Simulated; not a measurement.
**Geometry relaxation of MgO**

- system: MgO (P6₃/mmc, 4 atoms in the cell)
- method: DFT PBE, scalar-relativistic, plane waves, PAW, no spin polarisation

The structure derives from a Materials Project entry. It belongs to a series of runs on one base structure; here: relaxed again at 11 GPa on a finer mesh.

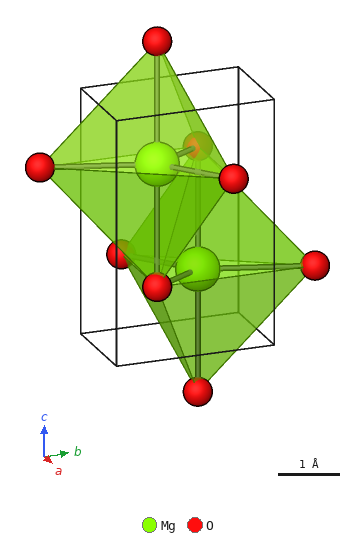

Fig. 1: The input geometry (polyhedral view of the cell of the calculation, seen slightly off an axis; polyhedra are completed across the faces of the cell).

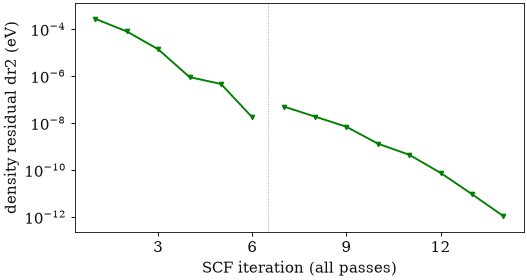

Fig. 2: Convergence of the self-consistent field: density residual dr2 against the SCF iteration. The dotted lines part the SCF passes of the relaxation: geometry steps, rejected trials and re-solves on a re-selected basis. The passes take 6 and 8 iterations.

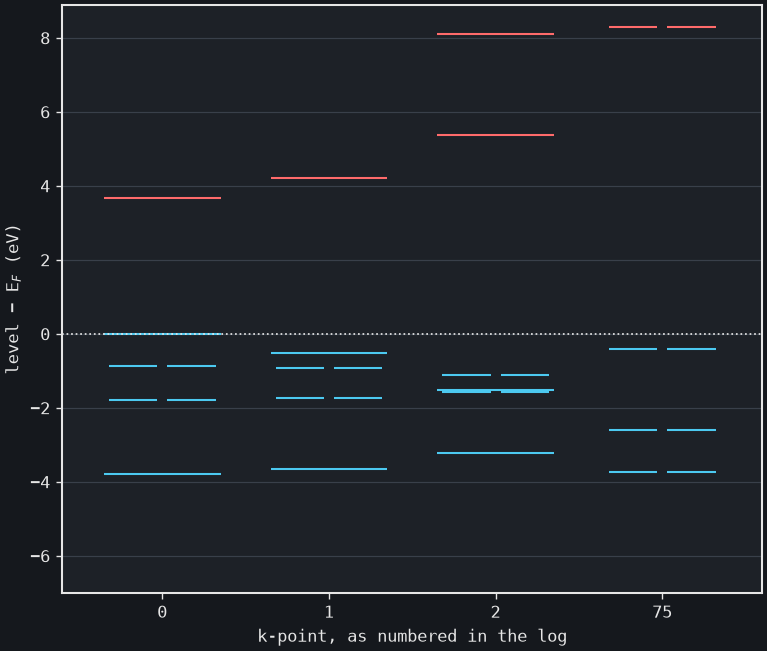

Fig. 3: Kohn–Sham levels near the Fermi level (dotted) at the few k-points that the log prints; levels within 0.02 eV of each other stand side by side. Among these points the highest filled and lowest empty levels are 3.67 eV apart, which is the gap on the mesh.

The input and output of the run follow.

The input
```yaml
crystal:
  lattice:
    - [3.429837335, 0.0, 0.0]
    - [-1.7149186675, 2.970326263, 0.0]
    - [0.0, 0.0, 4.1394144914]
  atoms:
    - { symbol: Mg, position: [0.6666666667, 0.3333333333, 0.75] }
    - { symbol: Mg, position: [0.3333333333, 0.6666666667, 0.25] }
    - { symbol: O, position: [0.6666666667, 0.3333333333, 0.25] }
    - { symbol: O, position: [0.3333333333, 0.6666666667, 0.75] }
basis:
  ecutwfc: 420
kpoints:
  mp_grid: { grid: [12, 12, 6] }
hamiltonian:
  xc: pbe
scf:
  occupations: { method: fixed }
output:
  forces: true
  stress: true
  eigenvalues: true
relax:
  adjacent_minimum: "off"
  f_tol: 0.001
  max_steps: 60
  cell: { stress_tol: 0.02, p_target: 11.0 }
```

Run as:
```bash
dft run input.yaml --threads 1 --pin off --max-ram 3072MiB --backend cpu --events-out ev --progress --plain --runs-dir out
```

What the program printed
```
Engine: dft, x86_64-unknown-linux-gnu
Pseudopotentials: kind: paw
Pseudopotential: Mg, paw, valence charge 10, recommended cutoff 420 eV (normal), Mg.paw
Pseudopotential: O, paw, valence charge 6, recommended cutoff 420 eV (normal), O.paw
Functional definition: PBE
  parameter kappa = 0.804
  parameter beta = 0.06672455060314922
  exchange = pbe_x(kappa = kappa, mu = beta*pi^2/3)
  correlation = pbe_c(beta = beta)
Crystal: 4 atoms, lattice volume = 42.171 Å³
Basis set: ecut = 420 eV, 805 PW (Γ), exchange–correlation on 48×48×60 points (8 copies of the dense FFT grid, shifted against one another)
Bands: 20, of which v1, the nominal top of the filled ones, is band 16 counted from 1 (15 counted from 0)
Symmetry: 24 space group operations
Space group: P63/mmc (ITA 194), of the structure as read, at distance tolerance 3.5e-5 Å
k-points: 76 of 864
Non-local potential: Mg, projectors of the file, l = 0: 3, l = 1: 2, l = 2: 1
Non-local potential: O, projectors of the file, l = 0: 2, l = 1: 2, l = 2: 1
PAW form: soft (Blöchl's): semilocal exchange-correlation on the pseudo side does not see the compensation charge
PAW one-centre angular grid: Mg, 110 points (default); XC on 64 Gauss nodes
PAW one-centre angular grid: O, 110 points (default); XC on 64 Gauss nodes
Initial density: superposition of atomic densities (neutral atoms: chi_scale 0, normalization atom), corrected by the library's trained network
Initial wavefunctions: pseudopotential atomic-orbital guess
Functional: x = pbe(κ = 0.804, μ = 0.2195149727645171), c = pbe(β = 0.06672455060314922)
SCF iter   1: F=—  HF=-4988.032127 eV  |F-HF|=—  |Δ(HF+E_count)|=         —  Δρ=1.24e-3  dr2=2.64e-4  ethr=1.77e-3  ⟨swp⟩=4.8  Hψ=6326  notcnv=0  defer=144
preconditioner: auto → Resta (q_TF=auto, 2.606 Å⁻¹)  ε∞=3.2  [insulator: Δε(μ)=3.657 eV  Ē_g=15.413 eV  n_scr=20 (ndim 8)  ℏωp=22.9 eV  f_vac=0.050  ε∞_Penn≈3.2]
SCF iter   2: F=—  HF=-4988.031905 eV  |F-HF|=—  |Δ(HF+E_count)|=   2.22e-4  Δρ=6.31e-4  dr2=7.70e-5  ethr=8.24e-7  ⟨swp⟩=2.1  Hψ=3490  notcnv=0  defer=152
SCF iter   3: F=—  HF=-4988.032371 eV  |F-HF|=—  |Δ(HF+E_count)|=   4.67e-4  Δρ=2.06e-4  dr2=1.34e-5  ethr=2.40e-7  ⟨swp⟩=3.0  Hψ=2888  notcnv=0  defer=152
SCF iter   4: F=—  HF=-4988.032383 eV  |F-HF|=—  |Δ(HF+E_count)|=   1.15e-5  Δρ=5.29e-5  dr2=8.77e-7  ethr=4.19e-8  ⟨swp⟩=2.1  Hψ=2525  notcnv=0  defer=152
SCF iter   5: F=—  HF=-4988.032383 eV  |F-HF|=—  |Δ(HF+E_count)|=   3.00e-7  Δρ=4.18e-5  dr2=4.49e-7  ethr=2.74e-9  ⟨swp⟩=2.0  Hψ=2736  notcnv=0  defer=152
SCF iter   6: F=-4988.032383 eV  HF=-4988.032383 eV  |F-HF|=1.44e-8  |Δ(HF+E_count)|=   8.30e-8  Δρ=8.18e-6  dr2=1.69e-8  ethr=3.13e-10  ⟨swp⟩=6.2  Hψ=7296  notcnv=0
SCF 1 converged in 6 iterations: F = -4988.032383 eV  dr2 = 1.69e-8
  greatest PAW one-centre occupation: 1.000 electrons in one spin orbital (limit 2), on the Mg atom at site 1 (counted from 0), in its partial waves of l = 0
relax step   1: F+E_penalty+E_count = -4988.03238324 eV  Δ(F+E_penalty+E_count) = +0.000e0 eV  max|allowed force component| = 1.297e-16 eV/Å  Δτ_max = 0.0000 Å  P = +10.992 GPa  Ω = 42.171 Å³  (6 SCF iters, dr2 threshold 1.00e-7 eV, accepted)
Initial density: handed on by an earlier stage of this run
Initial wavefunctions: pseudopotential atomic-orbital guess (no wavefunctions were taken with the density)
iter 1 solved again at ethr=8.51e-9 eV; its pass at ethr=3.10e-3 eV (dr2=2.72e-6 eV) is discarded
SCF iter   1: F=—  HF=-4988.032001 eV  |F-HF|=—  |Δ(HF+E_count)|=         —  Δρ=2.06e-5  dr2=4.91e-8  ethr=8.51e-9  ⟨swp⟩=3.2  Hψ=10820  notcnv=0  defer=152
preconditioner: auto → Resta (q_TF=auto, 2.606 Å⁻¹)  ε∞=3.2  [insulator: Δε(μ)=3.665 eV  Ē_g=15.415 eV  n_scr=20 (ndim 8)  ℏωp=22.9 eV  f_vac=0.051  ε∞_Penn≈3.2]
SCF iter   2: F=—  HF=-4988.032383 eV  |F-HF|=—  |Δ(HF+E_count)|=   3.83e-4  Δρ=1.01e-5  dr2=1.83e-8  ethr=1.53e-10  ⟨swp⟩=3.4  Hψ=3760  notcnv=0  defer=152
SCF iter   3: F=—  HF=-4988.032383 eV  |F-HF|=—  |Δ(HF+E_count)|=   5.85e-9  Δρ=5.72e-6  dr2=6.75e-9  ethr=5.72e-11  ⟨swp⟩=2.3  Hψ=2760  notcnv=0  defer=152
SCF iter   4: F=—  HF=-4988.032383 eV  |F-HF|=—  |Δ(HF+E_count)|=   1.06e-8  Δρ=2.00e-6  dr2=1.29e-9  ethr=2.11e-11  ⟨swp⟩=3.0  Hψ=2931  notcnv=0  defer=152
SCF iter   5: F=—  HF=-4988.032383 eV  |F-HF|=—  |Δ(HF+E_count)|=  7.19e-10  Δρ=2.07e-6  dr2=4.34e-10  ethr=4.02e-12  ⟨swp⟩=2.5  Hψ=2605  notcnv=0  defer=152
SCF iter   6: F=—  HF=-4988.032383 eV  |F-HF|=—  |Δ(HF+E_count)|=  5.18e-10  Δρ=8.67e-7  dr2=7.36e-11  ethr=1.36e-12  ⟨swp⟩=2.8  Hψ=2848  notcnv=0  defer=152
SCF iter   7: F=—  HF=-4988.032383 eV  |F-HF|=—  |Δ(HF+E_count)|=  8.73e-11  Δρ=3.05e-7  dr2=9.13e-12  ethr=1.00e-12  ⟨swp⟩=1.0  Hψ=1520  notcnv=0  defer=152
SCF iter   8: F=-4988.032383 eV  HF=-4988.032383 eV  |F-HF|=1.82e-12  |Δ(HF+E_count)|=  1.27e-11  Δρ=1.03e-7  dr2=1.06e-12  ethr=1.00e-12  ⟨swp⟩=8.6  Hψ=7757  notcnv=0
SCF 2 converged in 8 iterations: F = -4988.032383 eV  dr2 = 1.06e-12
relax step   2: F+E_penalty+E_count = -4988.03238325 eV  Δ(F+E_penalty+E_count) = -7.944e-9 eV  max|allowed force component| = 3.715e-17 eV/Å  Δτ_max = 0.0000 Å  P = +10.991 GPa  Ω = 42.171 Å³  stress off target by 8.99e-3 GPa  SCF on the basis re-selected at this cell (its energy is not comparable with the rows above)  (8 SCF iters)
basis re-selected at this cell: Δ(F+E_penalty+E_count) = -7.944e-9 eV, ΔP = -0.000 GPa vs the last step (what re-selecting the basis moved, of the pressure what is left beyond the Pulay correction that the steps carried, after the strain that the cell walked since its last selection, with what the two solves' SCF thresholds leave and, on support functions, any second-order correction that the steps lacked; it is no measure of the basis error at this ecutwfc). This SCF's stress stands 8.99e-3 GPa from its target on what of the cell is left free (relax.cell.stress_tol is 2.00e-2 GPa) and its largest allowed force component is 3.72e-17 eV/Å (relax.f_tol is 1.00e-3 eV/Å): within both
SCF converged after 8 iterations
Free energy (F): -4988.032383 eV
Harris-Foulkes:  -4988.032383 eV  (|F-HF|=1.82e-12)
Internal energy: -4988.032383 eV  (E = F + TS)
E sigma→0 (E₀):  -4988.032383 eV
Fermi energy:    6.686674 eV
--- Per-component energies (eV) ---
  E_band       = -629.935111
  E_kinetic    = 512.814799
  E_local      = -3596.092600  (includes V_loc(G=0)·N_el)
  E_nonlocal   = 286.083502
  E_hartree    = 1280.523965
  E_xc         = -210.634406
  E_vxc        = -269.876783  (∫ρ·V_xc dr)
  E_paw        = -899.756289  (= ΣΔE_a)
  E_vpaw       = -123.917011  (= ΣTr[D̂ρ^β])
  E_aug_tail   = 0.005026  (compensation charges beyond the density's cutoff)
  E_ewald      = -2360.976381
  E_smearing   = -0.000000  (= −TS)
  E_closure    = -0.000000  (closes the sum)
  Σ components = -4988.032383   (vs F -4988.032383, Δ=0.00e0)
--- Forces (eV/Å), atoms counted from 1 ---
  atom   1  Mg    -0.00000000     0.00000000    -0.00000000
  atom   2  Mg    -0.00000000    -0.00000000     0.00000000
  atom   3  O      0.00000000     0.00000000    -0.00000000
  atom   4  O     -0.00000000    -0.00000000     0.00000000
  max |Σ_I F_I| component: 5.09e-17 eV/Å
--- Stress (GPa, compression-positive) ---
       10.991360      -0.000000       0.000000
        0.000000      10.991360       0.000000
        0.000000       0.000000      10.991008
  P = ⅓ Tr σ = 10.9912 GPa (109.912 kbar)
--- Band table (eV; the first three rows and the last of 76) ---
  k-point 0: bands = ["-65.4359", "-65.4208", "-32.2311", "-32.2040", "-32.2040", "-32.1728", "-32.1728", "-32.1426", "-10.4410", "-8.9472", "2.9003", "4.8813", "4.8813", "5.8123", "5.8123", "6.6867", "10.3523", "16.5178", "19.2258", "19.5974"]
  k-point 1: bands = ["-65.4349", "-65.4219", "-32.2259", "-32.2019", "-32.2019", "-32.1749", "-32.1749", "-32.1493", "-10.3394", "-9.0433", "3.0327", "4.9385", "4.9385", "5.7447", "5.7447", "6.1738", "10.8916", "15.9714", "19.4902", "19.4902"]
  k-point 2: bands = ["-65.4321", "-65.4246", "-32.2112", "-32.1961", "-32.1961", "-32.1805", "-32.1805", "-32.1670", "-10.0617", "-9.3108", "3.4541", "5.0986", "5.0986", "5.1619", "5.5638", "5.5638", "12.0423", "14.7741", "19.5081", "19.5081"]
  k-point 75: bands = ["-65.4273", "-65.4273", "-32.2411", "-32.2411", "-32.1992", "-32.1992", "-32.1528", "-32.1528", "-9.2973", "-9.2973", "2.9585", "2.9585", "4.0859", "4.0859", "6.2586", "6.2586", "14.9821", "14.9821", "17.9453", "17.9453"]
--- Relaxed structure (1 steps of the walk, 1 accepted, 1 SCFs on fresh bases) ---
  F+E_penalty+E_count = -4988.03238325 eV   max|allowed force component| = 3.715e-17 eV/Å   (the final SCF, on the basis selected at the relaxed cell)
  cell:  # Å, volume = 42.1713 Å³
    - [3.4298373350240654, 0.0, 0.0]
    - [-1.7149186675120327, 2.970326262979159, 0.0]
    - [0.0, 0.0, 4.1394144914]
  atoms:
    - { symbol: Mg, position: [0.6666666666666666, 0.3333333333333333, 0.7500000000000001] }
    - { symbol: Mg, position: [0.3333333333333333, 0.6666666666666666, 0.25000000000000006] }
    - { symbol: O, position: [0.6666666666666666, 0.3333333333333333, 0.25000000000000006] }
    - { symbol: O, position: [0.3333333333333333, 0.6666666666666666, 0.7500000000000001] }
```

Trajectory as extended XYZ (Å, eV, eV/Å), 2 frames, from step=1 to step=2
```
4
Lattice="3.4298 0.0000 0.0000 -1.7149 2.9703 0.0000 0.0000 0.0000 4.1394" Properties=species:S:1:pos:R:3:forces:R:3 step=1 energy=-4988.03238 pressure_GPa=10.99
Mg    1.7149    0.9901    3.1046    0.0000   0.0000   0.0000
Mg    0.0000    1.9802    1.0349    0.0000   0.0000   0.0000
O     1.7149    0.9901    1.0349    0.0000   0.0000   0.0000
O     0.0000    1.9802    3.1046    0.0000   0.0000   0.0000
4
Lattice="3.4298 0.0000 0.0000 -1.7149 2.9703 0.0000 0.0000 0.0000 4.1394" Properties=species:S:1:pos:R:3:forces:R:3 step=2 energy=-4988.03238 pressure_GPa=10.99
Mg    1.7149    0.9901    3.1046    0.0000   0.0000   0.0000
Mg    0.0000    1.9802    1.0349    0.0000   0.0000   0.0000
O     1.7149    0.9901    1.0349    0.0000   0.0000   0.0000
O     0.0000    1.9802    3.1046    0.0000   0.0000   0.0000
```

Key numbers

- outcome: converged
- space group (tolerance 0.01 Å): P6₃/mmc (194)
- electrons treated: 32
- free energy: −4988.0324 eV
- Fermi energy: 6.687 eV
- gap on the k-point mesh: 3.67 eV
- pressure: 10.99 GPa
- final volume: 42.17 Å³
- largest force (length of the vector) at the end: under 0.001 eV/Å
- final cell: a = 3.430 Å, b = 3.430 Å, c = 4.139 Å, α = 90.00°, β = 90.00°, γ = 120.00°
- hardware: 1 thread of Intel Xeon (Sapphire Rapids), 32 GiB of memory available, shared host
- wall time: 5.7 s
- peak memory: 0.37 GiB

Notes

The cell was relaxed to the target pressure of the input; what is minimised is then the enthalpy E + pV.
